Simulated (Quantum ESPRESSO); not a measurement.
# Relaxation of cell and atoms of CuO (part 1 of 3)

- system: CuO (4 atoms in the cell)
- method: Kohn-Sham DFT of a periodic cell, PBEsol, GBRV 1.5 PBEsol, no spin polarisation (Quantum ESPRESSO 7.5)

The structure derives from an entry of the Crystallography Open Database.

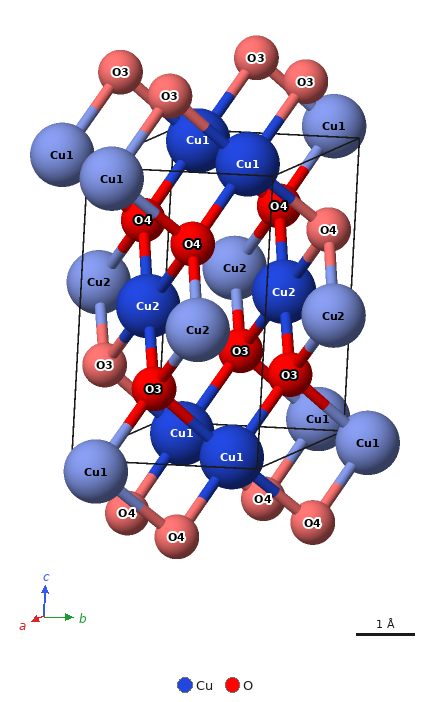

*The input geometry (ball-and-stick view of the cell 2 times as large as that of the calculation, set on its symmetry axes, seen slightly off an axis; neighbours outside the cell are drawn fainter; atoms are numbered from 1 in the order of the input).*

Input file
```
&CONTROL
  calculation = 'vc-relax'
  prefix = 'pwscf'
  outdir = './tmp'
  pseudo_dir = './pseudo'
  tprnfor = .true.
  tstress = .true.
  disk_io = 'low'
  nstep = 40
  forc_conv_thr = 0.0004
  etot_conv_thr = 1d-05
/
&SYSTEM
  ibrav = 0
  A = 2.90398372
  nat = 4
  ntyp = 2
  ecutwfc = 56
  ecutrho = 448
  nbnd = 34
  occupations = 'smearing'
  smearing = 'fd'
  degauss = 0.00367493
/
&ELECTRONS
  conv_thr = 8d-10
  electron_maxstep = 120
  mixing_beta = 0.5
/
&IONS
  ion_dynamics = 'bfgs'
/
&CELL
  cell_dynamics = 'bfgs'
  press = 0
  press_conv_thr = 0.3
/
ATOMIC_SPECIES
Cu    63.5460 cu_pbesol_v1.2.uspp.F.UPF
O     15.9990 o_pbesol_v1.2.uspp.F.UPF
CELL_PARAMETERS alat
   0.8073908073   -0.5900170198    0.0000000000
   0.8073908073    0.5900170198    0.0000000000
  -0.2963342749    0.0000000000    1.7422409930
ATOMIC_POSITIONS alat
Cu     0.4036954036    0.2912324010    0.0000000000
Cu     0.2555282662   -0.2912324010    0.8711204965
O      0.7136408132   -0.0978248219    0.4420065399
O      0.5654736757    0.0978248219    1.3131270364
K_POINTS automatic
7 7 4 0 0 0
```

Machine: 1 thread of Arm Neoverse V1, 24 GiB of memory available, shared host.

Run as:
```bash
OMP_NUM_THREADS=1 pw.x -in pw.in > pw.out
```

Output
```
This program is part of the open-source Quantum ESPRESSO suite
     for quantum simulation of materials; please cite
         "P. Giannozzi et al., J. Phys.:Condens. Matter 21 395502 (2009);
         "P. Giannozzi et al., J. Phys.:Condens. Matter 29 465901 (2017);
         "P. Giannozzi et al., J. Chem. Phys. 152 154105 (2020);
          URL
     in publications or presentations arising from this work. More details at

     Message from routine setup:
     using ibrav=0 with symmetry is DISCOURAGED, use correct ibrav instead

     G-vector sticks info
     --------------------
     sticks:   dense  smooth     PW     G-vecs:    dense   smooth      PW
     Sum        1021     515    163                43921    15487    2725

     Using Slab Decomposition

     bravais-lattice index     =            0
     lattice parameter (alat)  =       5.4877  a.u.
     unit-cell volume          =     274.3252 (a.u.)^3
     number of atoms/cell      =            4
     number of atomic types    =            2
     number of electrons       =        50.00
     number of Kohn-Sham states=           34
     kinetic-energy cutoff     =      56.0000  Ry
     charge density cutoff     =     448.0000  Ry
     scf convergence threshold =      8.0E-10
     mixing beta               =       0.5000
     number of iterations used =            8  plain     mixing
     energy convergence thresh.=      1.0E-05
     force convergence thresh. =      4.0E-04
     press convergence thresh. =      3.0E-01
     Exchange-correlation= SLA  PW   PSX  PSC
                           (   1   4  10   8   0   0   0)
     nstep                     =           40

     celldm(1)=   5.487734  celldm(2)=   0.000000  celldm(3)=   0.000000
     celldm(4)=   0.000000  celldm(5)=   0.000000  celldm(6)=   0.000000

     crystal axes: (cart. coord. in units of alat)
               a(1) = (   0.807391  -0.590017   0.000000 )
               a(2) = (   0.807391   0.590017   0.000000 )
               a(3) = (  -0.296334   0.000000   1.742241 )

     reciprocal axes: (cart. coord. in units 2 pi/alat)
               b(1) = (  0.619279 -0.847433  0.105332 )
               b(2) = (  0.619279  0.847433  0.105332 )
               b(3) = ( -0.000000  0.000000  0.573973 )

     PseudoPot. # 1 for Cu read from file:
     cu_pbesol_v1.2.uspp.F.UPF
     Pseudo is Ultrasoft + core correction, Zval = 19.0
     Generated by new atomic code, or converted to UPF format
     Using radial grid of  867 points,  6 beta functions with:
                l(1) =   0
                l(2) =   0
                l(3) =   1
                l(4) =   1
                l(5) =   2
                l(6) =   2
     Q(r) pseudized with  8 coefficients,  rinner =    1.150   1.150   1.150
                                                       1.150   1.150

     PseudoPot. # 2 for O  read from file:
     o_pbesol_v1.2.uspp.F.UPF
     Pseudo is Ultrasoft + core correction, Zval =  6.0
     Generated by new atomic code, or converted to UPF format
     Using radial grid of  737 points,  5 beta functions with:
                l(1) =   0
                l(2) =   0
                l(3) =   1
                l(4) =   1
                l(5) =   2
     Q(r) pseudized with  8 coefficients,  rinner =    0.900   0.900   0.900
                                                       0.900   0.900

     atomic species   valence    mass     pseudopotential
     Cu               19.00    63.54600     Cu( 1.00)
     O                 6.00    15.99900     O ( 1.00)

      2 Sym. Ops. (no inversion) found ( 1 have fractional translation)

   Cartesian axes

     site n.     atom                  positions (alat units)
         1        Cu     tau(   1) = (   0.4036954   0.2912324   0.0000000  )
         2        Cu     tau(   2) = (   0.2555283  -0.2912324   0.8711205  )
         3        O      tau(   3) = (   0.7136408  -0.0978248   0.4420065  )
         4        O      tau(   4) = (   0.5654737   0.0978248   1.3131270  )

     number of k points=    60  Fermi-Dirac smearing, width (Ry)=  0.0037
                       cart. coord. in units 2pi/alat
        k(    1) = (   0.0000000   0.0000000   0.0000000), wk =   0.0102041
        k(    2) = (   0.0000000   0.0000000   0.1434934), wk =   0.0204082
        k(    3) = (   0.0000000   0.0000000  -0.2869867), wk =   0.0102041
        k(    4) = (   0.0884684   0.1210619   0.0150474), wk =   0.0408163
        k(    5) = (   0.0884684   0.1210619   0.1585408), wk =   0.0408163
        k(    6) = (   0.0884684   0.1210619  -0.2719393), wk =   0.0408163
        k(    7) = (   0.0884684   0.1210619  -0.1284459), wk =   0.0408163
        k(    8) = (   0.1769368   0.2421238   0.0300948), wk =   0.0408163
        k(    9) = (   0.1769368   0.2421238   0.1735882), wk =   0.0408163
        k(   10) = (   0.1769368   0.2421238  -0.2568919), wk =   0.0408163
        k(   11) = (   0.1769368   0.2421238  -0.1133985), wk =   0.0408163
        k(   12) = (   0.2654052   0.3631856   0.0451422), wk =   0.0408163
        k(   13) = (   0.2654052   0.3631856   0.1886356), wk =   0.0408163
        k(   14) = (   0.2654052   0.3631856  -0.2418445), wk =   0.0408163
        k(   15) = (   0.2654052   0.3631856  -0.0983511), wk =   0.0408163
        k(   16) = (   0.1769368  -0.0000000   0.0300948), wk =   0.0204082
        k(   17) = (   0.1769368  -0.0000000   0.1735882), wk =   0.0204082
        k(   18) = (   0.1769368  -0.0000000  -0.2568919), wk =   0.0204082
        k(   19) = (   0.1769368  -0.0000000  -0.1133985), wk =   0.0204082
        k(   20) = (   0.2654052   0.1210619   0.0451422), wk =   0.0408163
        k(   21) = (   0.2654052   0.1210619   0.1886356), wk =   0.0408163
        k(   22) = (   0.2654052   0.1210619  -0.2418445), wk =   0.0408163
        k(   23) = (   0.2654052   0.1210619  -0.0983511), wk =   0.0408163
        k(   24) = (   0.3538736   0.2421238   0.0601896), wk =   0.0408163
        k(   25) = (   0.3538736   0.2421238   0.2036830), wk =   0.0408163
        k(   26) = (   0.3538736   0.2421238  -0.2267971), wk =   0.0408163
        k(   27) = (   0.3538736   0.2421238  -0.0833037), wk =   0.0408163
        k(   28) = (  -0.1769368  -0.4842475  -0.0300948), wk =   0.0408163
        k(   29) = (  -0.1769368  -0.4842475   0.1133985), wk =   0.0408163
        k(   30) = (  -0.1769368  -0.4842475  -0.3170815), wk =   0.0408163
        k(   31) = (  -0.1769368  -0.4842475  -0.1735882), wk =   0.0408163
        k(   32) = (  -0.0884684  -0.3631856  -0.0150474), wk =   0.0408163
        k(   33) = (  -0.0884684  -0.3631856   0.1284459), wk =   0.0408163
        k(   34) = (  -0.0884684  -0.3631856  -0.3020341), wk =   0.0408163
        k(   35) = (  -0.0884684  -0.3631856  -0.1585408), wk =   0.0408163
        k(   36) = (  -0.0000000  -0.2421238  -0.0000000), wk =   0.0204082
        k(   37) = (  -0.0000000  -0.2421238   0.1434934), wk =   0.0408163
        k(   38) = (  -0.0000000  -0.2421238  -0.2869867), wk =   0.0204082
        k(   39) = (   0.3538736  -0.0000000   0.0601896), wk =   0.0204082
        k(   40) = (   0.3538736  -0.0000000   0.2036830), wk =   0.0204082
        k(   41) = (   0.3538736  -0.0000000  -0.2267971), wk =   0.0204082
        k(   42) = (   0.3538736  -0.0000000  -0.0833037), wk =   0.0204082
        k(   43) = (   0.4423420   0.1210619   0.0752371), wk =   0.0408163
        k(   44) = (   0.4423420   0.1210619   0.2187304), wk =   0.0408163
        k(   45) = (   0.4423420   0.1210619  -0.2117496), wk =   0.0408163
        k(   46) = (   0.4423420   0.1210619  -0.0682563), wk =   0.0408163
        k(   47) = (  -0.0884684  -0.6053094  -0.0150474), wk =   0.0408163
        k(   48) = (  -0.0884684  -0.6053094   0.1284459), wk =   0.0408163
        k(   49) = (  -0.0884684  -0.6053094  -0.3020341), wk =   0.0408163
        k(   50) = (  -0.0884684  -0.6053094  -0.1585408), wk =   0.0408163
        k(   51) = (   0.0000000  -0.4842475   0.0000000), wk =   0.0204082
        k(   52) = (   0.0000000  -0.4842475   0.1434934), wk =   0.0408163
        k(   53) = (   0.0000000  -0.4842475  -0.2869867), wk =   0.0204082
        k(   54) = (   0.5308104   0.0000000   0.0902845), wk =   0.0204082
        k(   55) = (   0.5308104   0.0000000   0.2337778), wk =   0.0204082
        k(   56) = (   0.5308104   0.0000000  -0.1967022), wk =   0.0204082
        k(   57) = (   0.5308104   0.0000000  -0.0532089), wk =   0.0204082
        k(   58) = (  -0.0000000  -0.7263713  -0.0000000), wk =   0.0204082
        k(   59) = (  -0.0000000  -0.7263713   0.1434934), wk =   0.0408163
        k(   60) = (  -0.0000000  -0.7263713  -0.2869867), wk =   0.0204082

     Dense  grid:    43921 G-vectors     FFT dimensions: (  40,  40,  72)

     Smooth grid:    15487 G-vectors     FFT dimensions: (  27,  27,  48)

     Check: negative core charge=   -0.000002

     Initial potential from superposition of free atoms

     starting charge      48.0000, renormalised to      50.0000
     Starting wfcs are   34 randomized atomic wfcs

     Self-consistent Calculation

     iteration #  1     ecut=    56.00 Ry     beta= 0.50
     Davidson diagonalization with overlap
     ethr =  1.00E-02,  avg # of iterations =  4.3

     total energy              =    -868.79860785 Ry
     estimated scf accuracy    <       4.79797976 Ry

     iteration #  2     ecut=    56.00 Ry     beta= 0.50
     Davidson diagonalization with overlap
     ethr =  9.60E-03,  avg # of iterations =  3.0

     total energy              =    -870.41395743 Ry
     estimated scf accuracy    <       8.86071933 Ry

     iteration #  3     ecut=    56.00 Ry     beta= 0.50
     Davidson diagonalization with overlap
     ethr =  9.60E-03,  avg # of iterations =  2.0

     total energy              =    -871.32090039 Ry
     estimated scf accuracy    <       0.28625001 Ry

     iteration #  4     ecut=    56.00 Ry     beta= 0.50
     Davidson diagonalization with overlap
     ethr =  5.73E-04,  avg # of iterations =  2.1

     total energy              =    -871.34892641 Ry
     estimated scf accuracy    <       0.02660237 Ry

     iteration #  5     ecut=    56.00 Ry     beta= 0.50
     Davidson diagonalization with overlap
     ethr =  5.32E-05,  avg # of iterations =  3.1

     total energy              =    -871.35440135 Ry
     estimated scf accuracy    <       0.00324608 Ry

     iteration #  6     ecut=    56.00 Ry     beta= 0.50
     Davidson diagonalization with overlap
     ethr =  6.49E-06,  avg # of iterations =  3.0

     total energy              =    -871.35482460 Ry
     estimated scf accuracy    <       0.00018339 Ry

     iteration #  7     ecut=    56.00 Ry     beta= 0.50
     Davidson diagonalization with overlap
     ethr =  3.67E-07,  avg # of iterations =  2.6

     total energy              =    -871.35478378 Ry
     estimated scf accuracy    <       0.00017086 Ry

     iteration #  8     ecut=    56.00 Ry     beta= 0.50
     Davidson diagonalization with overlap
     ethr =  3.42E-07,  avg # of iterations =  2.0

     total energy              =    -871.35482219 Ry
     estimated scf accuracy    <       0.00001729 Ry

     iteration #  9     ecut=    56.00 Ry     beta= 0.50
     Davidson diagonalization with overlap
     ethr =  3.46E-08,  avg # of iterations =  1.8

     total energy              =    -871.35482336 Ry
     estimated scf accuracy    <       0.00000160 Ry

     iteration # 10     ecut=    56.00 Ry     beta= 0.50
     Davidson diagonalization with overlap
     ethr =  3.19E-09,  avg # of iterations =  2.0

     total energy              =    -871.35482355 Ry
     estimated scf accuracy    <       0.00000006 Ry

[... 215 further cycles ...]
     iteration # 12     ecut=    56.00 Ry     beta= 0.50
     Davidson diagonalization with overlap
     ethr =  3.32E-06,  avg # of iterations =  2.0

     total energy              =    -871.36912007 Ry
     estimated scf accuracy    <       0.00004328 Ry

     iteration # 13     ecut=    56.00 Ry     beta= 0.50
     Davidson diagonalization with overlap
     ethr =  8.66E-08,  avg # of iterations =  2.5

     total energy              =    -871.36912906 Ry
     estimated scf accuracy    <       0.00000129 Ry

     iteration # 14     ecut=    56.00 Ry     beta= 0.50
     Davidson diagonalization with overlap
     ethr =  2.58E-09,  avg # of iterations =  3.1

     total energy              =    -871.36912954 Ry
     estimated scf accuracy    <       0.00000007 Ry

     iteration # 15     ecut=    56.00 Ry     beta= 0.50
     Davidson diagonalization with overlap
     ethr =  1.45E-10,  avg # of iterations =  3.2

     total energy              =    -871.36912931 Ry
     estimated scf accuracy    <       0.00000124 Ry

     iteration # 16     ecut=    56.00 Ry     beta= 0.50
     Davidson diagonalization with overlap
     ethr =  1.45E-10,  avg # of iterations =  3.1

     total energy              =    -871.36912958 Ry
     estimated scf accuracy    <       0.00000007 Ry

     iteration # 17     ecut=    56.00 Ry     beta= 0.50
     Davidson diagonalization with overlap
     ethr =  1.40E-10,  avg # of iterations =  1.0

     total energy              =    -871.36912956 Ry
     estimated scf accuracy    <       0.00000006 Ry

     iteration # 18     ecut=    56.00 Ry     beta= 0.50
     Davidson diagonalization with overlap
     ethr =  1.12E-10,  avg # of iterations =  2.0

     total energy              =    -871.36912957 Ry
     estimated scf accuracy    <          6.8E-10 Ry

     iteration # 19     ecut=    56.00 Ry     beta= 0.50
     Davidson diagonalization with overlap
     ethr =  1.36E-12,  avg # of iterations =  3.0

     total energy              =    -871.36912957 Ry
     estimated scf accuracy    <          3.5E-10 Ry
```

Run time: the PBEsol cell relaxation behind this (4 atoms in its input) took 33 min on one thread of Arm Neoverse V1. The machine was shared with other jobs.
